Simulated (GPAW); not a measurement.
# The band structure of BP

BP in the hexagonal space group P6₃mc; a = 3.188 Å and c = 5.290 Å. The plot shows bands taken from an LDA calculation by GPAW (a plane-wave cutoff of 600 eV). Dots are the computed points. Zero is the top of the valence band.

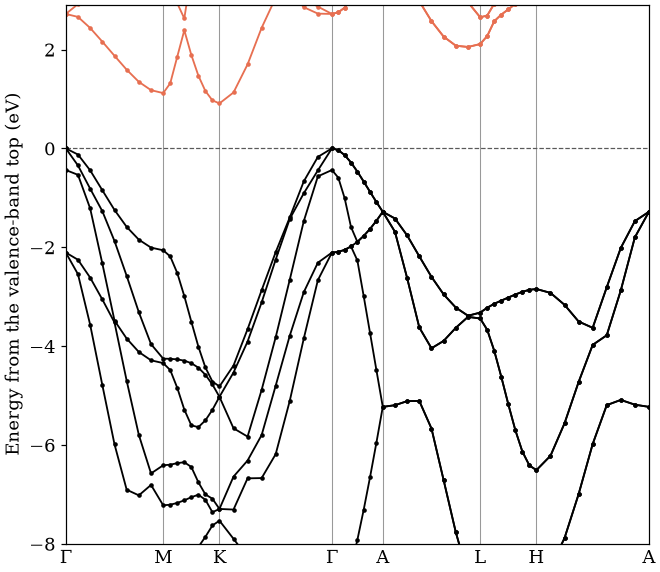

**Where on the path does the valence band peak?** At Γ.

**Where does the lowest empty state lie?** At K.

**Is the gap on this path direct, and how large is it?** Indirect, 0.91 eV; the smallest vertical gap is 2.72 eV.

LDA as a rule gives too small a gap, so the measured one is probably larger. This is not the usual form of BP, which has the space group F4̄3m.

Measured cost of this study's runs, whether or not they are used above (GPAW, LDA, BP, 4 atoms, cutoff 600 eV), all on 4 MPI ranks of Arm Neoverse V1, shared host:

| run | k-mesh | wall time |
| --- | --- | --- |
| SCF | 9×9×4 | 6.9 s |
| bands | – | 9.3 s |

Each time is that of one step. Some steps read the files of earlier runs, which need not all be listed here.
